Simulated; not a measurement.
## The self-interstitial F_i (8-fold void) in LiF (Fm-3m) at charge +1

Aim: the structure, spin and electronic states of F_i (8-fold void) in LiF (Fm-3m) with charge +1. The model is a cell of 54 host atoms with 1 F put in.

Main program and level: unnamed code; plane-wave PAW DFT, PBEsol and HSE06; relaxation and single points of a defect supercell at fixed charge in a uniform background.

## (1) Starting point

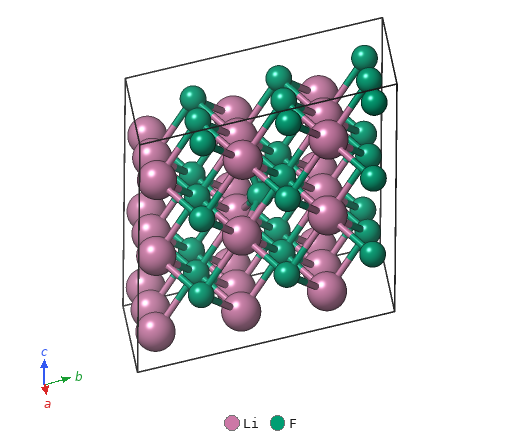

The starting structure, seen slightly off an axis (lithium pink, fluorine teal). Bonds to atoms that aren't drawn are left out.

The cell holds 55 atoms: 27 Li and 28 F. Its edges and angles: a = 8.499 Å, b = 8.499 Å, c = 8.499 Å, α = 60.0°, β = 60.0°, γ = 60.0°. It derives from LiF (space group Fm-3m). Nearest the centre at fractional (0.083, 0.750, 0.750): F55 at 0.00 Å, Li17 at 1.73 Å, F54 at 1.73 Å, F16 at 1.73 Å, F12 at 1.73 Å, Li5 at 1.73 Å, Li13 at 1.73 Å, Li35 at 1.73 Å. The cell carries charge +1.

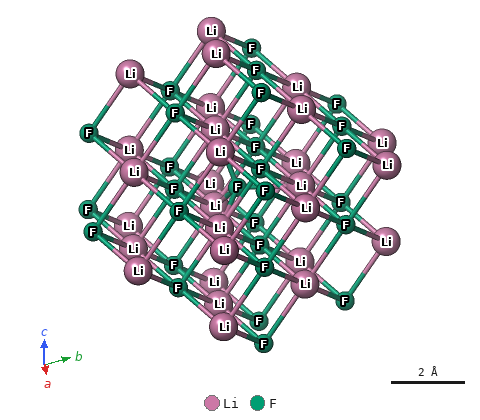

The atoms within 5 Å of the centre.

Structure file:

```xyz
55
Lattice="0.0000 6.0099 6.0099 6.0099 0.0000 6.0099 6.0099 6.0099 0.0000" Properties=species:S:1:pos:R:3 pbc="T T T"
Li    0.0000    0.0000    0.0000
F     2.0033    2.0033    2.0033
Li    2.0033    2.0033    0.0000
F     4.0066    4.0066    2.0033
Li    4.0066    4.0066    0.0000
F     6.0099    6.0099    2.0033
Li    2.0033    0.0000    2.0033
F     4.0066    2.0033    4.0066
Li    4.0066    2.0033    2.0033
F     6.0099    4.0066    4.0066
Li    6.0099    4.0066    2.0033
F     8.0132    6.0099    4.0066
Li    4.0066    0.0000    4.0066
F     6.0099    2.0033    6.0099
Li    6.0099    2.0033    4.0066
F     8.0132    4.0066    6.0099
Li    8.0132    4.0066    4.0066
F    10.0165    6.0099    6.0099
Li    0.0000    2.0033    2.0033
F     2.0033    4.0066    4.0066
Li    2.0033    4.0066    2.0033
F     4.0066    6.0099    4.0066
Li    4.0066    6.0099    2.0033
F     6.0099    8.0132    4.0066
Li    2.0033    2.0033    4.0066
F     4.0066    4.0066    6.0099
Li    4.0066    4.0066    4.0066
F     6.0099    6.0099    6.0099
Li    6.0099    6.0099    4.0066
F     8.0132    8.0132    6.0099
Li    4.0066    2.0033    6.0099
F     6.0099    4.0066    8.0132
Li    6.0099    4.0066    6.0099
F     8.0132    6.0099    8.0132
Li    8.0132    6.0099    6.0099
F    10.0165    8.0132    8.0132
Li    0.0000    4.0066    4.0066
F     2.0033    6.0099    6.0099
Li    2.0033    6.0099    4.0066
F     4.0066    8.0132    6.0099
Li    4.0066    8.0132    4.0066
F     6.0099   10.0165    6.0099
Li    2.0033    4.0066    6.0099
F     4.0066    6.0099    8.0132
Li    4.0066    6.0099    6.0099
F     6.0099    8.0132    8.0132
Li    6.0099    8.0132    6.0099
F     8.0132   10.0165    8.0132
Li    4.0066    4.0066    8.0132
F     6.0099    6.0099   10.0165
Li    6.0099    6.0099    8.0132
F     8.0132    8.0132   10.0165
Li    8.0132    8.0132    8.0132
F    10.0165   10.0165   10.0165
F     9.0148    5.0082    5.0082
```

Screening for the image-charge correction: ε∞ = 2.09, ε0 = 9.46, from a response run on this crystal (DFPT, PBEsol) at that run's own cell.

The cell's shortest repeat is 8.5 Å.

## (2) Geometry, PBEsol

Random displacements of about 0.05 Å break the site symmetry at the start, so that the relaxation can reach a distorted minimum if there is one. Forces are taken at one point at (¼, ¼, ¼). The cell holds 1 electron fewer than the neutral one, with a uniform background that keeps it neutral on the whole.

A first try with fixed occupations did not converge (100 cycles in all, 11 s). This run has a Fermi–Dirac width of 0.01 eV.

qp1.relax_smeared/input.yaml

```yaml
crystal:
  lattice:
    - [0.0, 2.00329385, 2.00329385]
    - [2.00329385, 0.0, 2.00329385]
    - [2.00329385, 2.00329385, 0.0]
  atoms:
    - { symbol: Li, position: [0.0, 0.0, 0.0] }
    - { symbol: F, position: [0.5, 0.5, 0.5] }
  supercell: [3, 3, 3]
  defects: [{ interstitial: { symbol: F, position: [0.083333, 0.75, 0.75] } }]
total_charge: 1
basis:
  ecutwfc: 420
  xc_grid: 2
hamiltonian:
  xc: pbesol
  pseudopotentials: { kind: paw, paw: { folder: soft_1 }, xc_functional: pbe }
kpoints:
  mp_grid: { grid: [1, 1, 1], shift: [0.25, 0.25, 0.25] }
scf:
  occupations: { method: fermi_dirac, width: 0.01 }
  max_iter: 100
output:
  forces: true
  charged_corrections:
    epsilon: 2.09
    static_epsilon: 9.46
    defect_position: [0.083333, 0.75, 0.75]
relax:
  f_tol: 0.02
  max_steps: 60
  random_displacement: { amplitude: 0.05, seed: 911 }
checkpoint:
  write: "../qp1.relax_smeared.run"
  compress: false
  write_wavefunctions: true
  write_every: 100000
```

Command:

```sh
$ dft run input.yaml --threads 8 --pin off --max-ram 18841MiB --backend cpu --events-out ev --progress --plain --runs-dir out
```

Numbers of over 12 decimals in the logs are rounded to 6 here.

Log:

```text
[... repeated set-up lines and file paths are left out, and long positions are rounded to six places ...]
Engine: dft, aarch64-unknown-linux-gnu
Pseudopotentials: kind: paw
Pseudopotential: Li, paw, valence charge 3, recommended cutoff 420 eV (normal), soft_1/Li.paw
Pseudopotential: F, paw, valence charge 7, recommended cutoff 420 eV (normal), soft_1/F.paw
Functional definition: PBEsol
  exchange = pbesol_x
  correlation = pbesol_c
Crystal: 55 atoms, lattice volume = 434.138 Å³
Basis set: ecut = 420 eV, 8441 PW (Γ), exchange–correlation on 120×120×120 points (8 copies of the dense FFT grid, shifted against one another)
Bands: 193, of which v1, the nominal top of the filled ones, is band 138 counted from 1 (137 counted from 0)
Symmetry: 1 space group operations
k-points: 1
Non-local potential: Li, projectors of the file, l = 0: 3, l = 1: 2, l = 2: 1
Non-local potential: F, projectors of the file, l = 0: 2, l = 1: 2, l = 2: 1
PAW form: soft (Blöchl's): semilocal exchange-correlation on the pseudo side does not see the compensation charge
PAW frozen core: F, regenerated for the run's functional, and the local potential with it (the file was generated under x = pbe(κ = 0.804, μ = 0.219515), c = pbe(β = 0.066725))
PAW one-centre angular grid: Li, 110 points (default); XC on 64 Gauss nodes
PAW one-centre angular grid: F, 110 points (default); XC on 64 Gauss nodes
Initial density: superposition of atomic densities (chi_scale 0.1, normalization cell, long waves kept (reshape's long-wave potential 0.29 eV rms))
Initial wavefunctions: pseudopotential atomic-orbital guess
Functional: x = pbesol(κ = 0.804, μ = 0.123457), c = pbesol(β = 0.046)
SCF iter   1: F=—  HF=-27969.510496 eV  |F-HF|=—  |Δ(HF+E_count)|=         —  Δρ=7.73e-2  dr2=1.88e1  ethr=3.10e-3  ⟨swp⟩=6.0  Hψ=858  notcnv=0  defer=16
preconditioner: auto → Resta (q_TF=auto, 2.530 Å⁻¹)  ε∞=2.8  [insulator: Δε(μ)=0.298 eV  Ē_g=19.525 eV  σ=0.010 eV  W_gap=1.00  n_scr=112 (ndim 8)  ℏωp=26.6 eV  f_vac=0.000  D(μ)=0.00/eV (n_scr^D=0)  ε∞_Penn≈2.8]
SCF iter   2: F=—  HF=-27969.822724 eV  |F-HF|=—  |Δ(HF+E_count)|=   3.12e-1  Δρ=6.59e-2  dr2=1.17e1  ethr=3.10e-3  ⟨swp⟩=2.0  Hψ=343  notcnv=0  defer=45
SCF iter   3: F=—  HF=-27969.690669 eV  |F-HF|=—  |Δ(HF+E_count)|=   1.32e-1  Δρ=4.80e-2  dr2=5.30e0  ethr=3.10e-3  ⟨swp⟩=2.0  Hψ=234  notcnv=0  defer=45
SCF iter   4: F=—  HF=-27969.660881 eV  |F-HF|=—  |Δ(HF+E_count)|=   2.98e-2  Δρ=5.09e-2  dr2=5.70e0  ethr=1.92e-3  ⟨swp⟩=2.0  Hψ=231  notcnv=0  defer=45
SCF iter   5: F=—  HF=-27969.299282 eV  |F-HF|=—  |Δ(HF+E_count)|=   3.62e-1  Δρ=3.55e-2  dr2=2.11e0  ethr=1.92e-3  ⟨swp⟩=2.0  Hψ=223  notcnv=0  defer=45
SCF iter   6: F=—  HF=-27969.350386 eV  |F-HF|=—  |Δ(HF+E_count)|=   5.11e-2  Δρ=3.91e-2  dr2=2.96e0  ethr=7.66e-4  ⟨swp⟩=2.0  Hψ=269  notcnv=0  defer=45
SCF iter   7: F=—  HF=-27969.337120 eV  |F-HF|=—  |Δ(HF+E_count)|=   1.33e-2  Δρ=4.69e-2  dr2=4.26e0  ethr=7.66e-4  ⟨swp⟩=1.0  Hψ=222  notcnv=0  defer=45
SCF iter   8: F=—  HF=-27969.241085 eV  |F-HF|=—  |Δ(HF+E_count)|=   9.60e-2  Δρ=3.23e-2  dr2=1.89e0  ethr=7.66e-4  ⟨swp⟩=1.0  Hψ=148  notcnv=0  defer=45
SCF iter   9: F=—  HF=-27969.196887 eV  |F-HF|=—  |Δ(HF+E_count)|=   4.42e-2  Δρ=2.87e-2  dr2=1.62e0  ethr=6.85e-4  ⟨swp⟩=1.0  Hψ=148  notcnv=0  defer=45
SCF iter  10: F=—  HF=-27969.157923 eV  |F-HF|=—  |Δ(HF+E_count)|=   3.90e-2  Δρ=2.35e-2  dr2=1.27e0  ethr=5.88e-4  ⟨swp⟩=1.0  Hψ=222  notcnv=0  defer=45
SCF iter  11: F=—  HF=-27969.148543 eV  |F-HF|=—  |Δ(HF+E_count)|=   9.38e-3  Δρ=1.25e-2  dr2=3.13e-1  ethr=4.61e-4  ⟨swp⟩=1.0  Hψ=148  notcnv=0  defer=45
SCF iter  12: F=—  HF=-27969.156337 eV  |F-HF|=—  |Δ(HF+E_count)|=   7.79e-3  Δρ=2.11e-2  dr2=9.41e-1  ethr=1.13e-4  ⟨swp⟩=1.0  Hψ=148  notcnv=0  defer=45  recentre
SCF iter  13: F=—  HF=-27969.144246 eV  |F-HF|=—  |Δ(HF+E_count)|=   1.21e-2  Δρ=8.09e-3  dr2=1.56e-1  ethr=1.13e-4  ⟨swp⟩=1.0  Hψ=148  notcnv=0  defer=45
SCF iter  14: F=—  HF=-27969.143610 eV  |F-HF|=—  |Δ(HF+E_count)|=   6.36e-4  Δρ=6.86e-3  dr2=8.95e-2  ethr=5.65e-5  ⟨swp⟩=1.0  Hψ=148  notcnv=0  defer=45
SCF iter  15: F=—  HF=-27969.145613 eV  |F-HF|=—  |Δ(HF+E_count)|=   2.00e-3  Δρ=1.19e-2  dr2=3.00e-1  ethr=3.24e-5  ⟨swp⟩=1.0  Hψ=148  notcnv=0  defer=45  recentre
SCF iter  16: F=—  HF=-27969.142881 eV  |F-HF|=—  |Δ(HF+E_count)|=   2.73e-3  Δρ=5.70e-3  dr2=8.02e-2  ethr=3.24e-5  ⟨swp⟩=1.0  Hψ=148  notcnv=0  defer=45
SCF iter  17: F=—  HF=-27969.142449 eV  |F-HF|=—  |Δ(HF+E_count)|=   4.32e-4  Δρ=4.07e-3  dr2=4.07e-2  ethr=2.90e-5  ⟨swp⟩=1.0  Hψ=148  notcnv=0  defer=45
SCF iter  18: F=—  HF=-27969.142095 eV  |F-HF|=—  |Δ(HF+E_count)|=   3.55e-4  Δρ=1.07e-3  dr2=2.64e-3  ethr=1.47e-5  ⟨swp⟩=1.0  Hψ=148  notcnv=0  defer=45
SCF iter  19: F=—  HF=-27969.142673 eV  |F-HF|=—  |Δ(HF+E_count)|=   5.78e-4  Δρ=1.76e-3  dr2=7.04e-3  ethr=9.57e-7  ⟨swp⟩=1.0  Hψ=148  notcnv=0  defer=45
SCF iter  20: F=—  HF=-27969.142563 eV  |F-HF|=—  |Δ(HF+E_count)|=   1.10e-4  Δρ=8.27e-4  dr2=2.01e-3  ethr=9.57e-7  ⟨swp⟩=1.0  Hψ=148  notcnv=0  defer=45
SCF iter  21: F=—  HF=-27969.142548 eV  |F-HF|=—  |Δ(HF+E_count)|=   1.46e-5  Δρ=7.85e-4  dr2=1.54e-3  ethr=7.30e-7  ⟨swp⟩=1.0  Hψ=148  notcnv=0  defer=45
SCF iter  22: F=—  HF=-27969.142532 eV  |F-HF|=—  |Δ(HF+E_count)|=   1.62e-5  Δρ=3.36e-4  dr2=4.61e-4  ethr=5.59e-7  ⟨swp⟩=1.0  Hψ=148  notcnv=0  defer=45
SCF iter  23: F=—  HF=-27969.142523 eV  |F-HF|=—  |Δ(HF+E_count)|=   9.43e-6  Δρ=2.24e-4  dr2=2.02e-4  ethr=1.67e-7  ⟨swp⟩=1.0  Hψ=148  notcnv=0  defer=45
SCF iter  24: F=—  HF=-27969.142516 eV  |F-HF|=—  |Δ(HF+E_count)|=   6.48e-6  Δρ=1.12e-4  dr2=5.90e-5  ethr=7.32e-8  ⟨swp⟩=1.0  Hψ=148  notcnv=0  defer=45
SCF iter  25: F=—  HF=-27969.142516 eV  |F-HF|=—  |Δ(HF+E_count)|=   6.45e-7  Δρ=9.57e-5  dr2=4.57e-5  ethr=2.14e-8  ⟨swp⟩=1.0  Hψ=148  notcnv=0  defer=45
SCF iter  26: F=—  HF=-27969.142515 eV  |F-HF|=—  |Δ(HF+E_count)|=   7.47e-7  Δρ=8.22e-5  dr2=3.16e-5  ethr=1.66e-8  ⟨swp⟩=1.0  Hψ=148  notcnv=0  defer=45
SCF iter  27: F=-27969.142506 eV  HF=-27969.142514 eV  |F-HF|=8.05e-6  |Δ(HF+E_count)|=   8.43e-7  Δρ=4.13e-5  dr2=8.75e-6  ethr=3.62e-9  ⟨swp⟩=2.0  Hψ=457  notcnv=0
SCF 1 converged in 27 iterations: F = -27969.142506 eV  dr2 = 8.75e-6
  greatest PAW one-centre occupation: 1.000 electrons in one spin orbital (limit 2), on the Li atom at site 16 (counted from 0), in its partial waves of l = 0
relax step   1: F+E_penalty+E_count = -27969.14250599 eV  Δ(F+E_penalty+E_count) = +0.000e0 eV  max|allowed force component| = 3.518e0 eV/Å  Δτ_max = 0.0000 Å  (27 SCF iters, dr2 threshold 1.00e-5 eV, accepted)
[...]
relax step   9: F+E_penalty+E_count = -27974.78886558 eV  Δ(F+E_penalty+E_count) = -1.595e-3 eV  max|allowed force component| = 2.496e-2 eV/Å  Δτ_max = 0.0247 Å  (6 SCF iters, dr2 threshold 6.09e-7 eV, accepted)
relax step  10: F+E_penalty+E_count = -27974.78936478 eV  Δ(F+E_penalty+E_count) = -4.992e-4 eV  max|allowed force component| = 1.429e-2 eV/Å  Δτ_max = 0.0223 Å  (7 SCF iters, accepted)
relax step  11: F+E_penalty+E_count = -27974.78493764 eV  Δ(F+E_penalty+E_count) = +4.427e-3 eV  max|allowed force component| = 1.917e-1 eV/Å  Δτ_max = 0.1675 Å  (9 SCF iters, rejected (line search))
relax step  12: F+E_penalty+E_count = -27974.78985349 eV  Δ(F+E_penalty+E_count) = -4.887e-4 eV  max|allowed force component| = 1.514e-2 eV/Å  Δτ_max = 0.0264 Å  (9 SCF iters, accepted)
relax step  13: F+E_penalty+E_count = -27974.79048470 eV  Δ(F+E_penalty+E_count) = -6.312e-4 eV  max|allowed force component| = 2.525e-2 eV/Å  Δτ_max = 0.0554 Å  (8 SCF iters, accepted)
relax step  14: F+E_penalty+E_count = -27974.79034115 eV  Δ(F+E_penalty+E_count) = +1.435e-4 eV  max|allowed force component| = 8.892e-2 eV/Å  Δτ_max = 0.0782 Å  (7 SCF iters, dr2 threshold 6.38e-7 eV, rejected (line search))
relax step  15: F+E_penalty+E_count = -27974.79050421 eV  Δ(F+E_penalty+E_count) = -1.951e-5 eV  max|allowed force component| = 3.436e-2 eV/Å  Δτ_max = 0.0391 Å  (7 SCF iters, accepted)
relax step  16: F+E_penalty+E_count = -27974.79282378 eV  Δ(F+E_penalty+E_count) = -2.320e-3 eV  max|allowed force component| = 7.860e-3 eV/Å  Δτ_max = 0.0702 Å  (6 SCF iters, dr2 threshold 1.18e-6 eV, accepted)
relax step  17: F+E_penalty+E_count = -27974.79282413 eV  Δ(F+E_penalty+E_count) = -3.424e-7 eV  max|allowed force component| = 7.443e-3 eV/Å  Δτ_max = 0.0000 Å  (6 SCF iters, accepted)
relax step  18: F+E_penalty+E_count = -27974.79308827 eV  Δ(F+E_penalty+E_count) = -2.641e-4 eV  max|allowed force component| = 5.241e-2 eV/Å  Δτ_max = 0.1101 Å  (8 SCF iters, accepted)
relax step  19: F+E_penalty+E_count = -27974.75590555 eV  Δ(F+E_penalty+E_count) = +3.718e-2 eV  max|allowed force component| = 2.891e-1 eV/Å  Δτ_max = 0.1077 Å  (7 SCF iters, dr2 threshold 2.46e-6 eV, rejected (line search))
iter 1 solved again at ethr=3.16e-4 eV; its pass at ethr=3.10e-3 eV (dr2=8.72e-1 eV) is discarded
SCF iter   1: F=—  HF=-27974.896484 eV  |F-HF|=—  |Δ(HF+E_count)|=         —  Δρ=2.01e-2  dr2=8.72e-1  ethr=3.16e-4  ⟨swp⟩=1.0  Hψ=637  notcnv=0  defer=46
SCF iter   2: F=—  HF=-27974.812867 eV  |F-HF|=—  |Δ(HF+E_count)|=   8.36e-2  Δρ=8.37e-3  dr2=1.65e-1  ethr=3.16e-4  ⟨swp⟩=2.0  Hψ=231  notcnv=0  defer=46
SCF iter   3: F=—  HF=-27974.796827 eV  |F-HF|=—  |Δ(HF+E_count)|=   1.60e-2  Δρ=1.79e-3  dr2=8.60e-3  ethr=5.99e-5  ⟨swp⟩=2.0  Hψ=339  notcnv=0  defer=49
SCF iter   4: F=—  HF=-27974.794679 eV  |F-HF|=—  |Δ(HF+E_count)|=   2.15e-3  Δρ=3.51e-4  dr2=6.08e-4  ethr=3.12e-6  ⟨swp⟩=2.0  Hψ=261  notcnv=0  defer=49
SCF iter   5: F=—  HF=-27974.794557 eV  |F-HF|=—  |Δ(HF+E_count)|=   1.23e-4  Δρ=1.24e-4  dr2=5.48e-5  ethr=2.20e-7  ⟨swp⟩=2.0  Hψ=256  notcnv=0  defer=49
SCF iter   6: F=—  HF=-27974.794901 eV  |F-HF|=—  |Δ(HF+E_count)|=   3.45e-4  Δρ=2.56e-5  dr2=2.41e-6  ethr=1.99e-8  ⟨swp⟩=2.0  Hψ=213  notcnv=0  defer=49
SCF iter   7: F=—  HF=-27974.794901 eV  |F-HF|=—  |Δ(HF+E_count)|=   4.35e-7  Δρ=6.68e-6  dr2=2.28e-7  ethr=8.73e-10  ⟨swp⟩=2.0  Hψ=264  notcnv=0  defer=49
SCF iter   8: F=-27974.794901 eV  HF=-27974.794901 eV  |F-HF|=1.53e-8  |Δ(HF+E_count)|=   4.73e-8  Δρ=2.78e-6  dr2=2.19e-8  ethr=3.62e-11  ⟨swp⟩=3.0  Hψ=473  notcnv=0
SCF 20 converged in 8 iterations: F = -27974.794901 eV  dr2 = 2.19e-8
relax step  20: F+E_penalty+E_count = -27974.79490085 eV  Δ(F+E_penalty+E_count) = -1.813e-3 eV  max|allowed force component| = 7.526e-3 eV/Å  Δτ_max = 0.0359 Å  (8 SCF iters, accepted)
NSCF: frozen V_eff on 1 k-points
the band table was solved once a step of the walk had ended and its energy, with any forces and stress, was formed, with the checks that follow a solve (882 applications of the Hamiltonian). They found nothing against the state; [...]
SCF converged after 8 iterations
Free energy (F): -27974.794901 eV
Harris-Foulkes:  -27974.794901 eV  (|F-HF|=1.53e-8)
Internal energy: -27974.794901 eV  (E = F + TS)
E sigma→0 (E₀):  -27974.794901 eV
Fermi energy:    1.614151 eV
--- Per-component energies (eV) ---
  E_band       = -3163.258072
  E_kinetic    = 6010.044168
  E_local      = -17929.394512  (includes V_loc(G=0)·N_el)
  E_nonlocal   = 1926.847995
  E_hartree    = 6195.863740
  E_xc         = -2385.361625
  E_vxc        = -3081.397785  (∫ρ·V_xc dr)
  E_paw        = -6158.897182  (= ΣΔE_a)
  E_vpaw       = -2481.118087  (= ΣTr[D̂ρ^β])
  E_aug_tail   = 0.026918  (compensation charges beyond the density's cutoff)
  E_ewald      = -15635.112799
  E_core_change = 1.188395  (= ΣΔE_core)
  E_smearing   = -0.000000  (= −TS)
  E_closure    = -0.000000  (closes the sum)
  E_deformation_potential = 15.990046  (in the stress; not in F)
  Σ components = -27974.794901   (vs F -27974.794901, Δ=0.00e0)
--- Forces (eV/Å), atoms counted from 1 ---
  atom   1  Li    -0.00121762     0.00010716    -0.00053644
  atom   2  F     -0.00024934    -0.00033387     0.00037891
  [... 2 atoms left out ...]
  atom   5  Li     0.00154487     0.00031092    -0.00132283
  [... 6 atoms left out ...]
  atom  12  F     -0.00058902    -0.00752625     0.00666736
  atom  13  Li     0.00004417    -0.00162189     0.00064236
  [... 2 atoms left out ...]
  atom  16  F     -0.00016839     0.00082628    -0.00126441
  atom  17  Li    -0.00135434    -0.00016421    -0.00149956
  atom  18  F     -0.00050759     0.00005831     0.00053345
  [... 16 atoms left out ...]
  atom  35  Li    -0.00035936     0.00105330     0.00035346
  [... 12 atoms left out ...]
  atom  48  F     -0.00028939     0.00082812     0.00025124
  [... 5 atoms left out ...]
  atom  54  F      0.00104155    -0.00093935    -0.00042638
  atom  55  F      0.00050992     0.00032776     0.00108214
  max |Σ_I F_I| component: 1.93e-5 eV/Å
--- Charged-cell corrections in eV (Makov–Payne, q = +1.000 e, ε = 9.460) ---
  F (periodic)     = -27974.794901  (uncorrected; the corrections below are reported, never added to it)
  E_corr1          = +0.290309  (monopole, q²α_M/2εL)
  F Makov-Payne    = -27974.504591  (F + E_corr1; no measured alignment; for a localised charge, not one spread in a band: unchecked)
  no potential alignment in this run, which stands beside a crystal: run the host's input off dft write-host-input, and read the two finished runs by dft place-levels (neither reads a slab, a wire or a sheet, whose cell leaves a vacuum)
--- Band table (eV) ---
  k-point 0: bands = ["-39.1168", "-39.1093", "-39.0054", "-39.0041", [... 185 left out ...] "18.5620", "19.0330", "19.0932", "19.2984"]
--- Relaxed structure (20 steps of the walk, 17 accepted, 0 SCFs on fresh bases) ---
  F+E_penalty+E_count = -27974.79490085 eV   max|allowed force component| = 7.526e-3 eV/Å
  atoms:
    - { symbol: Li, position: [0.002023, -0.002010, -0.001247] }
    - { symbol: F, position: [0.166449, 0.167246, 0.167912] }
    [... 2 atoms left out ...]
    - { symbol: Li, position: [-0.006598, 0.008146, 0.673082] }
    [... 6 atoms left out ...]
    - { symbol: F, position: [0.166452, 0.453362, 0.881820] }
    - { symbol: Li, position: [-0.007391, 0.672840, 0.009981] }
    [... 2 atoms left out ...]
    - { symbol: F, position: [0.166466, 0.865889, 0.469253] }
    - { symbol: Li, position: [-0.046107, 0.668618, 0.665989] }
    - { symbol: F, position: [0.171417, 0.834602, 0.834981] }
    [... 16 atoms left out ...]
    - { symbol: Li, position: [0.378873, 0.669296, 0.666694] }
    [... 12 atoms left out ...]
    - { symbol: F, position: [0.828965, 0.497206, 0.837903] }
    [... 5 atoms left out ...]
    - { symbol: F, position: [0.827303, 0.834564, 0.834897] }
    - { symbol: F, position: [0.166475, 0.656745, 0.678361] }
```

Run time: 41 s. Hardware: 8 threads of Arm Neoverse V2, shared host; peak memory 0.83 GiB.

[end of part 1 of 2]

[Logs are printed without paths, hosts, clocks, repeated set-up lines and the standing remarks that a program may print on its own settings, such as how far it seeks lower states.]

[Hosts, paths, dates, database ids (printed as entryN), source tags and the programs' standing remarks are cut or masked in the printed files.]

[A defect's name tells the site on which it was built; relaxed atoms can leave that site.]

[For some hosts the program warned that the k-mesh of the response run may be too coarse for force constants and the static dielectric constant; such warnings are not shown here.]
